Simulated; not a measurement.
**The cluster CdCl2: one molecule under many settings**

How do the results and run time of the cluster CdCl2 respond when the settings are drawn wide?

Method: the settings change from run to run; program: unnamed code, Gaussian basis.

4 further runs of the same task are left out: 4 set aside as unsound or not needed.

## (1) The relaxed structure

An earlier r2SCAN-D4 in a triple-zeta def2 set relaxation fixed the geometry. Cd takes a core potential in def2 sets; no spin-orbit term is included.

3 atoms, charge 0, spin multiplicity 1.

Atoms are counted from 1 here; the program's logs count them from 0.

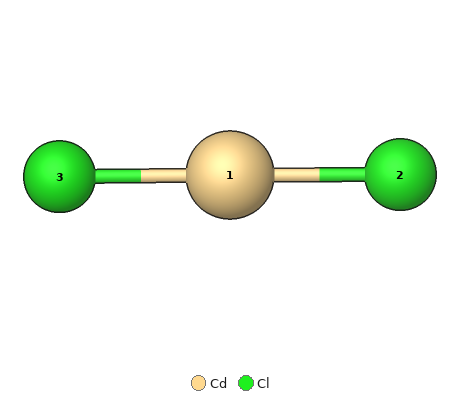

The geometry (cadmium orange, chlorine green); atoms are numbered from 1 in the order of the file.

## (2) PBE-QIDH/def2-SVPD

in.yaml

```yaml
crystal:
  periodic: [false, false, false]
  atoms:
    - {symbol: Cd, position_ang: [0.002088, 0.002543, 0.004259]}
    - {symbol: Cl, position_ang: [2.081889, -0.346572, -0.816010]}
    - {symbol: Cl, position_ang: [-2.083966, 0.344030, 0.811761]}
basis:
  gaussian: {orbitals: def2-SVPD}
hamiltonian: {xc: {name: PBE-QIDH}}
scf: {omitted_lower_state_checks: [starts]}
output: {forces: true}
```

The run is started by

```console
$ dft run in.yaml --threads 4 --pin off --events-out ev --progress --plain --max-ram 3916MiB
```

Log:

```text
Functional definition: PBE-QIDH
  name "PBE-QIDH"
  cite "Brémond, Sancho-García, Pérez-Jiménez & Adamo, J. Chem. Phys. 141, 031101 (2014) doi:10.1063/1.4890314"
  cite "Perdew, Burke & Ernzerhof, Phys. Rev. Lett. 77, 3865 (1996) doi:10.1103/PhysRevLett.77.3865"
  parameter a = 3^(-1/3)
  parameter c = 1/3
  exchange = (1 - a)*pbe_x + a*exact_x
  correlation = (1 - c)*pbe_c + c*(mp2_os + mp2_ss)
these checks for a lower state are left out or cut short: starts
824 factors; integrals over basis functions are off by at most 5.9e-4 eV
mean field evaluation 1: about -29578.1491 eV, gradient 2.2e1 eV
mean field evaluation 2: about -29578.3387 eV, gradient 2.3e1 eV
mean field evaluation 4: about -29579.8674 eV, gradient 9.5e-1 eV
mean field evaluation 8: about -29579.8738 eV, gradient 6.8e-2 eV
mean field evaluation 16: about -29579.8738 eV, gradient 1.7e-5 eV
mean field -29579.87380437 eV, -1087.0403123519 hartree, gradient 5.9e-6 eV, S^2 0.000000; 0 other end points of the search recorded, 0 dependent functions left out
10 core orbitals not correlated: weight in the atoms' cores, before any rotation towards them, 1.000 or more for the frozen orbitals, at most 0.000 for the correlated occupied ones
reference -29579.87381748 eV, -1087.0403128339 hartree; 17, 17 occupied and 61, 61 virtual orbitals, 824 factors
second order -20.06391611 eV of doubles, -0.00000000 eV of singles
the calculation of the forces begins
Total energy: -29586.56178952 eV, -1087.2860912730 hartree
Atom 0 at     0.002088     0.002543     0.004259 Å, force    -0.003327    -0.004058    -0.006792 eV/Å
Atom 1 at     2.081889    -0.346572    -0.816010 Å, force     0.269683    -0.042402    -0.101330 eV/Å
Atom 2 at    -2.083966     0.344030     0.811761 Å, force    -0.266356     0.046460     0.108122 eV/Å
Dipole moment:     0.002515     0.003068     0.005136 e Å
Checks for a lower state left out: starts
```

It took 2.5 s on 4 threads of Arm Neoverse V2, shared host.

Largest force 0.291 eV/Å, dipole 0.03 D.

## (3) wPBEh/def2-SVP

Changes to in.yaml since step 2:

```diff
@@ -7,5 +7,4 @@
 basis:
-  gaussian: {orbitals: def2-SVPD}
-hamiltonian: {xc: {name: PBE-QIDH}}
+  gaussian: {orbitals: def2-SVP}
+hamiltonian: {xc: {name: wPBEh}}
 scf: {omitted_lower_state_checks: [starts]}
-output: {forces: true}
```

Same command.

Log (excerpt; [...] marks lines left out):

```text
Functional definition: wPBEh
  name "wPBEh"
  cite "Heyd, Scuseria & Ernzerhof, J. Chem. Phys. 118, 8207 (2003) doi:10.1063/1.1564060"
  cite "Krukau, Vydrov, Izmaylov & Scuseria, J. Chem. Phys. 125, 224106 (2006) doi:10.1063/1.2404663"
  cite "Heyd & Scuseria, J. Chem. Phys. 120, 7274 (2004) doi:10.1063/1.1668634"
  cite "Ernzerhof & Perdew, J. Chem. Phys. 109, 3313 (1998) doi:10.1063/1.476928"
  cite "Perdew, Burke & Ernzerhof, Phys. Rev. Lett. 77, 3865 (1996) doi:10.1103/PhysRevLett.77.3865"
  parent pbe
[...]
644 factors; integrals over basis functions are off by at most 4.6e-4 eV
57 factors; integrals over basis functions are off by at most 1.0e-5 eV
[...]
mean field -29596.72549324 eV, -1087.6596004953 hartree, gradient 2.0e-5 eV, S^2 0.000000; 0 other end points of the search recorded, 0 dependent functions left out
reference -29596.72552854 eV, -1087.6596017927 hartree; 27, 27 occupied and 40, 40 virtual orbitals, 644 factors
Total energy: -29596.72552854 eV, -1087.6596017927 hartree
Checks for a lower state left out: starts
```

It took 0.76 s on 4 threads of Arm Neoverse V2, shared host.

## (4) PBE0/def2-SVP

This run has multiplicity 3, restricted open-shell orbitals, atoms shaken by 0.08 Å, D4 dispersion.

in.yaml

```yaml
crystal:
  periodic: [false, false, false]
  atoms:
    - {symbol: Cd, position_ang: [-0.040781, -0.037033, -0.129798]}
    - {symbol: Cl, position_ang: [2.164824, -0.383905, -0.790297]}
    - {symbol: Cl, position_ang: [-2.074297, 0.199391, 0.629494]}
basis:
  gaussian: {orbitals: def2-SVP}
magnetization: {spin_polarized: false, initial_magnetization: 2}
hamiltonian: {xc: {name: PBE0}, dispersion: d4}
scf: {omitted_lower_state_checks: [starts]}
output: {forces: true}
```

The command is unchanged.

Log (excerpt; [...] marks lines left out):

```text
Functional definition: PBE0
  name "PBE0"
  cite "Adamo & Barone, J. Chem. Phys. 110, 6158 (1999) doi:10.1063/1.478522"
  cite "Perdew, Burke & Ernzerhof, Phys. Rev. Lett. 77, 3865 (1996) doi:10.1103/PhysRevLett.77.3865"
  parent pbe
[...]
644 factors; integrals over basis functions are off by at most 4.6e-4 eV
[...]
mean field -29590.63166531 eV, -1087.4356564496 hartree, gradient 1.7e-10 eV, S^2 2.000000; 0 other end points of the search recorded, 0 dependent functions left out
[...]
reference -29590.63169632 eV, -1087.4356575892 hartree; 28, 26 occupied and 39, 41 virtual orbitals, 644 factors
Total energy: -29590.69561855 eV, -1087.4380066877 hartree
Atom 0 at    -0.040781    -0.037033    -0.129798 Å, force     1.438966     0.027080    -0.887728 eV/Å
Atom 1 at     2.164824    -0.383905    -0.790297 Å, force     2.767123    -0.473996    -0.758677 eV/Å
Atom 2 at    -2.074297     0.199391     0.629494 Å, force    -4.206089     0.446916     1.646405 eV/Å
Dipole moment:     0.157128    -0.049193    -0.002918 e Å
Checks for a lower state left out: starts
```

Wall time 6 s (4 threads of Arm Neoverse V2, shared host).

Largest force 4.539 eV/Å, dipole 0.79 D.

## (5) The runs in one table

```
             level  charge  multiplicity  geometry  functions  energy (eV)    time
PBE-QIDH/def2-SVPD       0             1   relaxed         88   -29586.562   2.5 s
    wPBEh/def2-SVP       0             1   relaxed         67   -29596.726  0.76 s
     PBE0/def2-SVP       0             3    shaken         67   -29590.696     6 s
```

## (6) What came out

```
                                         quantity                   value
                                             runs                       3
                                         quickest  wPBEh/def2-SVP, 0.76 s
                                          slowest      PBE0/def2-SVP, 6 s
spread of total energies, same state and geometry                 10.2 eV
```

What this shows: Run time spans a factor of 8, from wPBEh/def2-SVP to PBE0/def2-SVP. The jobs differ in tasks and options as well as level. Total energies at one charge and spin differ by 10 eV between levels, so only differences within one level mean anything. At the r2SCAN-D4/def2-TZVP geometry and in the same state, runs without warnings or point charges leave forces up to 0.29 eV/Å (PBE-QIDH/def2-SVPD).
